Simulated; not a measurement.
# Br_P in BP (F-43m), charge 0, part 2 of 2

How does the lattice of BP (F-43m) respond to Br_P at charge 0, and which states lie at the filling edge? The model is a cell of 54 host atoms with 1 P taken out and 1 Br put in.

Plane-wave PAW DFT, r2SCAN; relaxation and single points of a defect supercell.

So far: Set-up; Relaxing the atoms, r2SCAN.

### Step 2. Relaxing the atoms, r2SCAN (continued)

Level of this step: plane-wave PAW DFT, r2SCAN; relaxation of all atoms of a defect supercell; PAW set soft_1.

Step by step:

| step | energy less that of the first step (eV) | largest force component (eV/Å) |
| --- | --- | --- |
| 1 | 0.0000 | 3.1135 |
| 2 | -2.0955 | 1.4851 |
| 3 | -2.9298 | 0.3914 |
| 4 | -2.9517 | 0.3506 |
| 5 | -2.9800 | 0.1190 |
| 6 | -2.9840 | 0.0840 |
| 7 | -2.9854 | 0.0281 |
| 8 | -2.9856 | 0.0052 |

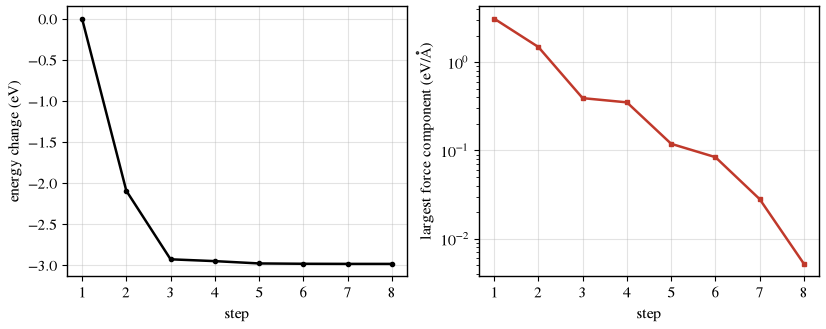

Energy and largest force along the relaxation.

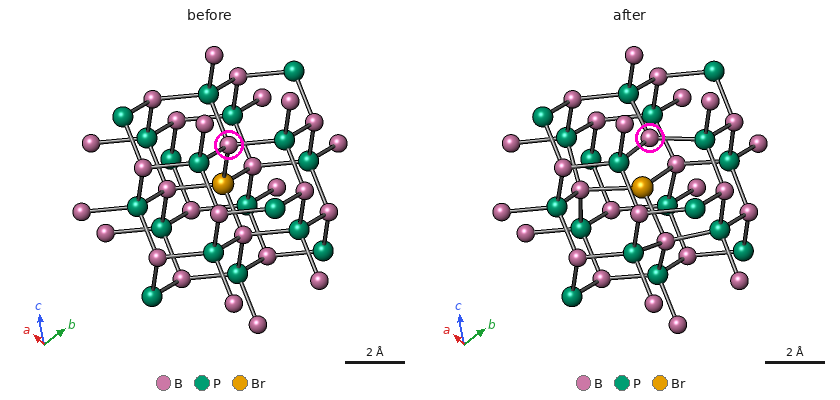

Before and after: the atoms that start within 5 Å of the centre. B35, which moves most, is ringed if it is among them.

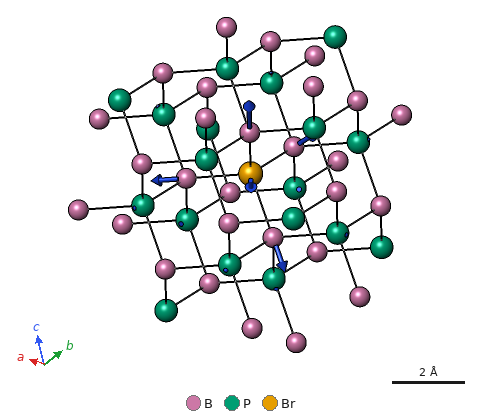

Displacements in the relaxation from the typed sites near the centre, exaggerated, the mean shift taken out; the longest in the cell stands for 0.37 Å.

The atoms that moved most (Å, from the sites as typed, ahead of the random displacement, the mean shift of all atoms taken out):

| atom | dx | dy | dz | length |
| --- | --- | --- | --- | --- |
| B35 | 0.212 | 0.212 | 0.212 | 0.367 |
| B33 | -0.140 | -0.140 | 0.138 | 0.241 |
| B29 | -0.139 | 0.138 | -0.140 | 0.241 |
| B17 | 0.138 | -0.139 | -0.139 | 0.241 |
| Br10 | -0.104 | -0.104 | -0.104 | 0.181 |
| P8 | -0.023 | -0.023 | 0.000 | 0.033 |
| P4 | -0.023 | 0.000 | -0.023 | 0.032 |
| P46 | 0.000 | -0.023 | -0.023 | 0.032 |

The largest force component ends at 0.0052 eV/Å, within the tolerance of 0.02 eV/Å. The energy fell by 2.99 eV, counted from the randomly displaced start.

Neighbours of Br10 at the end:

| atom | distance (Å) |
| --- | --- |
| B33 | 2.151 |
| B17 | 2.152 |
| B29 | 2.152 |
| B35 | 2.512 |
| P8 | 3.094 |
| P4 | 3.094 |
| P46 | 3.094 |
| P26 | 3.235 |
| P14 | 3.235 |
| P22 | 3.236 |
| P52 | 3.236 |
| P6 | 3.236 |
| P48 | 3.236 |

### Step 3. Single point on the relaxed structure

This run also reports how far each state near the gap is spread, and the spin density at the nuclei.

File q0_M2.point/input.yaml:

```yaml
crystal:
  checkpoint: "../q0_M2.relax.run"
  host: checkpoint
basis:
  ecutwfc: 500
  xc_grid: 2
hamiltonian:
  xc: r2scan
  pseudopotentials: { kind: paw, paw: { folder: soft_1 } }
kpoints:
  mp_grid: { grid: [2, 2, 2], shift: [0.5, 0.5, 0.5] }
magnetization:
  spin_polarized: true
  initial_magnetization: 2
  spin_locking: { lock_magnetization: hard }
scf:
  occupations: { method: fixed }
  max_iter: 100
output:
  forces: true
  eigenvalues: true
  charged_corrections:
    epsilon: 9.31
    static_epsilon: 9.42
    defect_position: [0.25, 0.583333, 0.583333]
  eigenstates: { localisation: true }
  populations: true
  efg: {}
  band_densities: [{ bands: [v1, v1] }, { bands: [c1, c1] }]
  write_density: true
  write_potential: true
  volumetric_format: npy
  elf: true
checkpoint:
  read: "../q0_M2.relax.run"
  write: "../q0_M2.point.run"
  compress: false
  write_wavefunctions: false
  write_every: 100000
```

On the command line:

```sh
> dft run input.yaml --threads 4 --pin off --max-ram 7536MiB --backend cpu --events-out ev --progress --plain --runs-dir out
```

Numbers of over 12 decimals in the logs are rounded to 6 here.

Log:

```text
[...]
Warning: the atoms were moved onto the symmetric positions of the space group found under crystal.symmetry.tolerance 1.0e-5 (fractional; [...]
[...]
Warning: checkpoint.read: the run can stay near the saved state's solution: 3 site(s) moved relative to the saved geometry (max |Δs| = 4.959e-6 fractional); [...]
crystal.checkpoint: the structure is that of <dir>, a `relax` run, at its step 8: its result, under r2scan at a charge of 0 e; 54 atoms read, 0 with a starting moment; crystal.structure_sha256 for this input is
[...]
Crystal: 54 atoms, lattice volume = 630.129 Å³
Basis set: ecut = 500 eV, 16049 PW (Γ), exchange–correlation on 144×144×144 points (8 copies of the dense FFT grid, shifted against one another)
Bands: 164, of which v1, the nominal top of the filled ones, is band 109 counted from 1 (108 counted from 0)
Symmetry: 2 space group operations
[...]
k-points: 3 of 8 (time reversal used)
[...]
Starting moments: Σ|m| = 2 μB on 54 of 54 sites; this step starts from the density that it was given
[...]
SCF iter   1: F=—  HF=-26778.254006 eV  |F-HF|=—  |Δ(HF+E_count)|=         —  Δρ=5.71e-7 (↑5.71e-7 ↓4.98e-7)  dr2=6.41e-9  dr2_τ=1.43e-9  dr2_m=8.04e-10  M=2.000 μB ∫|m|=2.119 μB  β_m=1.20  ethr=1.25e-7  ⟨swp⟩=4.7  Hψ=6951  notcnv=0  defer=312
eigensolver tolerance schedule: the retry pair's looser diagonalisation over-reported the residual by 42704.88 of it (diagonalisation noise at an unbounded share of the residual, at the tolerance the schedule requests for it); [...]
[...]
SCF iter   2: F=—  HF=-26778.253792 eV  |F-HF|=—  |Δ(HF+E_count)|=   2.14e-4  Δρ=3.19e-7 (↑3.19e-7 ↓2.65e-7)  dr2=1.49e-9  dr2_τ=6.32e-11  dr2_m=2.18e-10  M=2.000 μB ∫|m|=2.119 μB  β_m=1.20  ethr=2.94e-12  ⟨swp⟩=21.5  Hψ=11599  notcnv=0  κ⁻¹=1.0e0(r=1)
SCF iter   3: F=-26778.253792 eV  HF=-26778.253792 eV  |F-HF|=3.64e-11  |Δ(HF+E_count)|=  8.04e-10  Δρ=1.97e-7 (↑1.97e-7 ↓1.77e-7)  dr2=9.33e-10  dr2_τ=7.47e-12  dr2_m=2.08e-11  M=2.000 μB ∫|m|=2.119 μB  ethr=1.00e-12  ⟨swp⟩=5.5  Hψ=4751  notcnv=0
SCF 1 converged in 3 iterations: F = -26778.253792 eV  dr2 = 9.33e-10
[...]
this state was not tested for a lower state beside it, because the mixer in use, unlike msr1, does not test its closes by its own steps (another_mixer; see scf.mixing.algorithm and scf.lower_state_search)
SCF converged after 3 iterations
Magnetization: 2.0000 μB (110.0000 up, 108.0000 down)
Absolute magnetization: 2.1244 μB (∫|ρ↑−ρ↓|, with the PAW one-centre terms)
[...]
Per-site moments (μB) at R_I (Å): [(0.00390186, 0.808748), (0.00221397, 0.810231), (0.0096478, 0.809487), [... 51 left out ...]
Free energy (F): -26778.253792 eV
[...]
Internal energy: -26778.253792 eV  (E = F + TS)
E sigma→0 (E₀):  -26778.253792 eV
Fermi energy:    10.625039 (↑ 10.719757, ↓ 8.974200) eV
[...]
--- Forces (eV/Å), atoms counted from 1 ---
  atom   1  B     -0.00127239    -0.00037894    -0.00025926
  atom   2  P      0.00078808     0.00167711     0.00152496
  [... 7 atoms left out ...]
  atom  10  Br     0.00285284     0.00285284     0.00029253
  [... 1 atom left out ...]
  atom  12  P     -0.00101018    -0.00101018     0.00147550
  [... 1 atom left out ...]
  atom  14  P     -0.00095819    -0.00003606    -0.00048799
  [... 1 atom left out ...]
  atom  16  P     -0.00010981     0.00384944    -0.00293271
  atom  17  B      0.00100124    -0.00173162    -0.00086066
  [... 8 atoms left out ...]
  atom  26  P     -0.00003606    -0.00095819    -0.00048799
  [... 1 atom left out ...]
  atom  28  P      0.00384944    -0.00010981    -0.00293271
  atom  29  B     -0.00173162     0.00100124    -0.00086066
  [... 3 atoms left out ...]
  atom  33  B      0.00037370     0.00037370     0.00316890
  [... 1 atom left out ...]
  atom  35  B     -0.00253630    -0.00253630     0.00376233
  [... 19 atoms left out ...]
  max |Σ_I F_I| component: 2.01e-3 eV/Å
--- PAW observables at the nuclei: V_zz in 10²¹ V/m², potentials from the cell's mean, atoms counted from 1 ---
  [... 18 lines on atoms farther from the defect left out ...]
  atom  10  Br V_zz =   -31.091160   η = 0.0007   by run symmetry: allowed
            electrostatic potential = -4908.339810 V   contact ρ = 301260.656491 e/Å³   contact ρ_s (e/Å³): all electrons +15.282898, valence +15.372189
  [... 2 lines on atoms farther from the defect left out ...]
  atom  12  P  V_zz =    -1.236266   η = 0.3802   by run symmetry: allowed
[...]
atom  14  P  V_zz =    +0.572195   η = 0.7237   by run symmetry: allowed
[...]
atom  16  P  V_zz =    -1.234736   η = 0.3803   by run symmetry: allowed
[...]
atom  17  B  V_zz =    +2.246796   η = 0.0218   by run symmetry: allowed
[...]
atom  26  P  V_zz =    +0.572195   η = 0.7237   by run symmetry: allowed
[...]
atom  28  P  V_zz =    -1.234736   η = 0.3803   by run symmetry: allowed
[...]
atom  29  B  V_zz =    +2.246796   η = 0.0218   by run symmetry: allowed
[...]
atom  33  B  V_zz =    +2.246888   η = 0.0222   by run symmetry: allowed
[...]
atom  35  B  V_zz =    +0.747824   η = 0.0018   by run symmetry: allowed
[...]
--- Band table (eV; the first three rows and the last of 6) ---
[...]
[... further k-points left out ...]
--- Löwdin populations: 54 sites ---
  site symbol       q [e]    m [muB]
     0      B      3.6392     0.0106
     1      P      4.3027     0.0073
  [... 7 atoms left out ...]
     9     Br      6.4013     0.1083
  [... 1 atom left out ...]
    11      P      4.2725    -0.0189
  [... 1 atom left out ...]
    13      P      4.2863     0.0043
  [... 1 atom left out ...]
    15      P      4.2726    -0.0189
    16      B      3.5522     0.1618
  [... 8 atoms left out ...]
    25      P      4.2863     0.0043
  [... 1 atom left out ...]
    27      P      4.2726    -0.0189
    28      B      3.5522     0.1618
  [... 3 atoms left out ...]
    32      B      3.5522     0.1617
  [... 1 atom left out ...]
    34      B      3.6658     0.6030
  [... 19 atoms left out ...]
  spilling = 0.008963 (of n_electrons = 218.000000)
--- Band densities, each state counted as filled ---
  window                                       electrons  max residual (eV)  cut levels
  bands: [v1, v1]                    1.000000 + 1.000000             3.4e-4           0
  bands: [c1, c1]                    1.000000 + 1.000000             2.5e-4           1
```

Elapsed: 82 s, on 4 threads of Arm Neoverse V1, shared host; peak memory 3 GiB.

In the SCF lines HF is the Harris–Foulkes energy and dr2 the Hartree energy of the density residual, in eV; the loop may stop once dr2 is under the threshold and the program's other checks hold. Hψ counts applications of the Hamiltonian.

States next to the filling edge at the first k-point, on the run's own zero (eigenstates.tsv). The participation number counts the atoms that a state is spread over, of 54; bands count from 0.

| spin | band | energy (eV) | occupation | participation | largest share on | share |
| --- | --- | --- | --- | --- | --- | --- |
| down | 102 | 7.739 | 1.00 | 45.8 | B5 | 0.03 |
| down | 103 | 8.053 | 1.00 | 51.6 | B11 | 0.03 |
| down | 104 | 8.054 | 1.00 | 51.6 | P36 | 0.03 |
| down | 105 | 8.230 | 1.00 | 52.2 | B9 | 0.03 |
| down | 106 | 8.974 | 1.00 | 51.2 | B5 | 0.03 |
| down | 107 | 8.974 | 1.00 | 51.2 | B9 | 0.03 |
| down | 108 | 10.530 | 0.00 | 19.4 | B17 | 0.11 |
| down | 109 | 11.094 | 0.00 | 51.9 | B17 | 0.03 |
| down | 110 | 11.094 | 0.00 | 51.9 | B33 | 0.04 |
| down | 111 | 11.168 | 0.00 | 38.2 | B35 | 0.09 |
| down | 112 | 11.424 | 0.00 | 48.2 | B17 | 0.04 |
| up | 104 | 8.022 | 1.00 | 51.8 | B39 | 0.03 |
| up | 105 | 8.175 | 1.00 | 51.4 | B9 | 0.03 |
| up | 106 | 8.945 | 1.00 | 51.1 | B5 | 0.03 |
| up | 107 | 8.945 | 1.00 | 51.1 | B9 | 0.03 |
| up | 108 | 10.067 | 1.00 | 16.7 | B17 | 0.11 |
| up | 109 | 10.510 | 1.00 | 11.8 | B35 | 0.25 |
| up | 110 | 10.999 | 0.00 | 45.1 | Br10 | 0.06 |
| up | 111 | 10.999 | 0.00 | 45.1 | B33 | 0.06 |
| up | 112 | 11.344 | 0.00 | 45.5 | B17 | 0.04 |
| up | 113 | 11.344 | 0.00 | 45.5 | B33 | 0.05 |
| up | 114 | 11.374 | 0.00 | 47.1 | B35 | 0.04 |

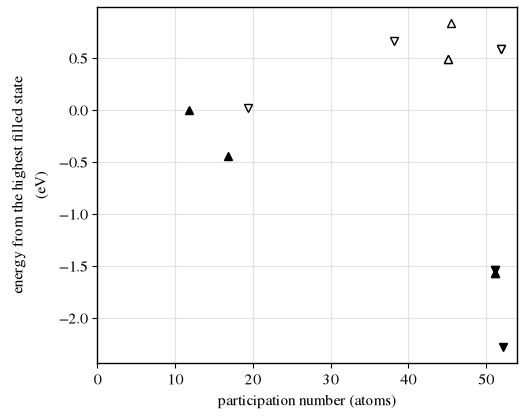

States next to the filling edge at the first k-point: energy against spread. Filled marks are occupied, open marks empty; triangles up and down are the spins.

Under r2SCAN at the first k-point of a 2×2×2 shifted mesh, the highest filled state is spin up, spread over 12 of 54 atoms, and the lowest empty one, 0.02 eV above it, is spin down, spread over 19 of 54 atoms.

Valence electrons by atom (Löwdin), nearest atoms first, with the excess over far atoms of the same element, which can also hold differences between inequivalent host sites (the log counts sites from 0):

| atom | distance from the centre (Å) | electrons | excess |
| --- | --- | --- | --- |
| Br10 | 0.19 | 6.401 | - |
| B33 | 2.20 | 3.552 | -0.087 |
| B17 | 2.21 | 3.552 | -0.087 |
| B29 | 2.21 | 3.552 | -0.087 |
| B35 | 2.33 | 3.666 | 0.027 |
| P16 | 3.22 | 4.273 | -0.028 |
| P28 | 3.22 | 4.273 | -0.028 |
| P12 | 3.23 | 4.272 | -0.028 |

The largest moments in the atoms' spheres: B35 0.24, Br10 0.07, B17 0.07, B29 0.07, B33 0.07, B31 0.02 μB.

Isotropic hyperfine couplings from the contact spin densities (Fermi contact term with core polarisation, no dipolar part), the largest:

| atom | isotope | distance from the centre (Å) | contact spin density (e/Å³) | A (MHz) |
| --- | --- | --- | --- | --- |
| Br10 | 79Br | 0.19 | 15.3 | 1272.5 |
| B35 | 11B | 2.33 | 0.614 | 65.3 |
| B17 | 11B | 2.21 | 0.358 | 38.1 |
| B29 | 11B | 2.21 | 0.358 | 38.1 |
| B33 | 11B | 2.20 | 0.358 | 38.0 |
| P36 | 31P | 5.55 | 0.257 | 34.5 |
| P8 | 31P | 3.24 | 0.249 | 33.3 |
| P4 | 31P | 3.25 | 0.248 | 33.3 |
| P46 | 31P | 3.24 | 0.248 | 33.3 |
| P18 | 31P | 5.55 | 0.185 | 24.9 |

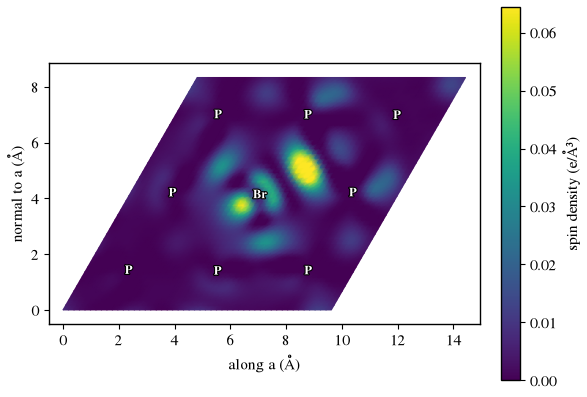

Spin density in the ac plane at fractional y = 0.583, through the centre, with atoms of P and Br within 0.45 Å of it.

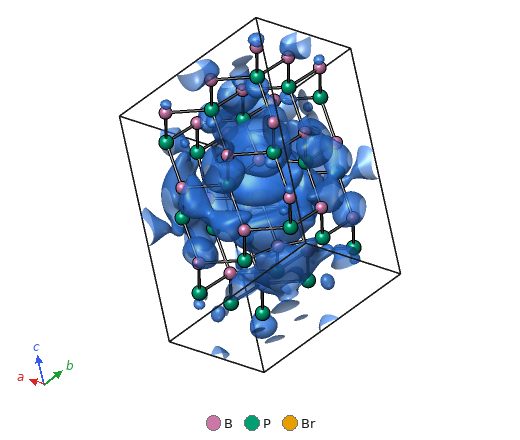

Surface of spin density = 0.004 e/Å³, which holds about 70 % of the integral of its size.

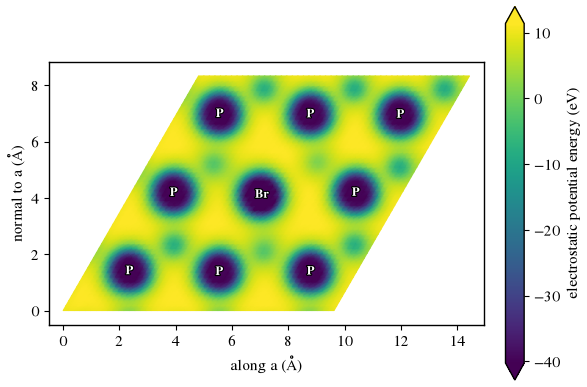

Electrostatic potential energy in the ac plane at fractional y = 0.583, through the centre, with atoms of P and Br within 0.45 Å of it. With pseudopotentials it is smooth inside the atoms' cores, unlike the true potential.

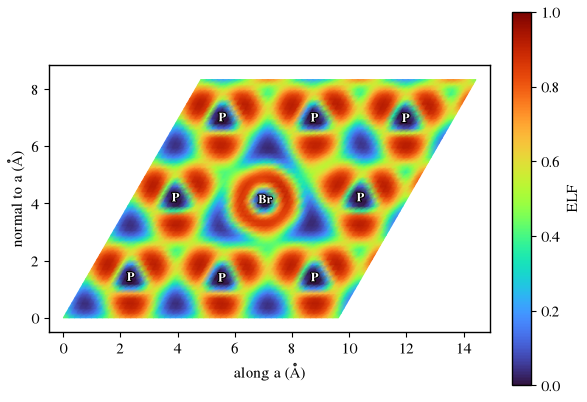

ELF in the ac plane at fractional y = 0.583, through the centre, with atoms of P and Br within 0.45 Å of it. It is the smooth field of the valence electrons, not physical close to the nuclei.

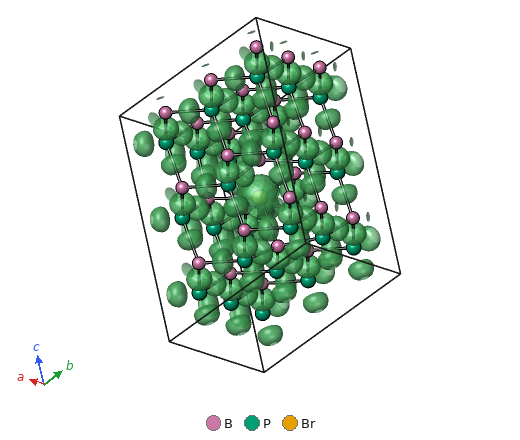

Surface of ELF = 0.85.

From the caveats of place-levels on the r2SCAN run of this state at a 2×2×2 shifted mesh, each cut to its opening words:

- charge 0 (2 μB): flagged: stability check not made

### Step 4. Outcome

- charge: 0
- total moment: 2.00 μB, locked in the input
- energy over the lowest state of this charge, uncorrected: 0.17 eV
- energy gained in the first finished relaxation of this state as set up: 2.99 eV, from the randomly displaced start
- largest displacement from the ideal sites: 0.37 Å
- neighbours of Br10: B 2.15, B 2.15, B 2.15, B 2.51, P 3.09, P 3.09, P 3.09 Å
- move of Br10 off its site: 0.18 Å
- highest filled state at the first k-point: spin up, spread over 12 of 54 atoms
- lowest empty state at the first k-point: 0.02 eV above it, spin down, spread over 19 of 54 atoms
- largest contact hyperfine coupling: 1272 MHz (79Br, Br10)

What this shows: At charge 0 the cell relaxes by 2.99 eV from its start (a figure that depends in part on that start) in its first finished relaxation; after the last one (r2SCAN) atoms stand up to 0.37 Å from the ideal sites; at the first k-point the highest filled state is spread over 12 of 54 atoms and the lowest empty one lies 0.02 eV above it. place-levels (r2SCAN) holds charge 0 at 0 μB (lowest) and 2 μB (0.17 eV over the lowest), and puts (+1/0) at 1.09 eV and (0/−1) at 1.58 eV (with band filling) above the valence top, with a gap of 1.41 eV. Another run of this charge, with another spin or start, lies 0.17 eV lower under r2SCAN at a 2×2×2 shifted mesh, a margin that sampling or further relaxation can turn. The energy fell by 2.986 eV from the randomly displaced start; against the sites as typed, B35 ends farthest off, by 0.37 Å, once the mean shift is taken out. Keep in mind: r2SCAN makes the gap too small and tends to spread out bound carriers.

[Logs are printed without paths, hosts, clocks, repeated set-up lines and the standing remarks that a program may print on its own settings, such as how far it seeks lower states.]

[Hosts, paths, dates, database ids (printed as entryN), source tags and the programs' standing remarks are cut or masked in the printed files.]

[A defect's name tells the site on which it was built; relaxed atoms can leave that site.]

[For some hosts the program warned that the k-mesh of the response run may be too coarse for force constants and the static dielectric constant; such warnings are not shown here.]
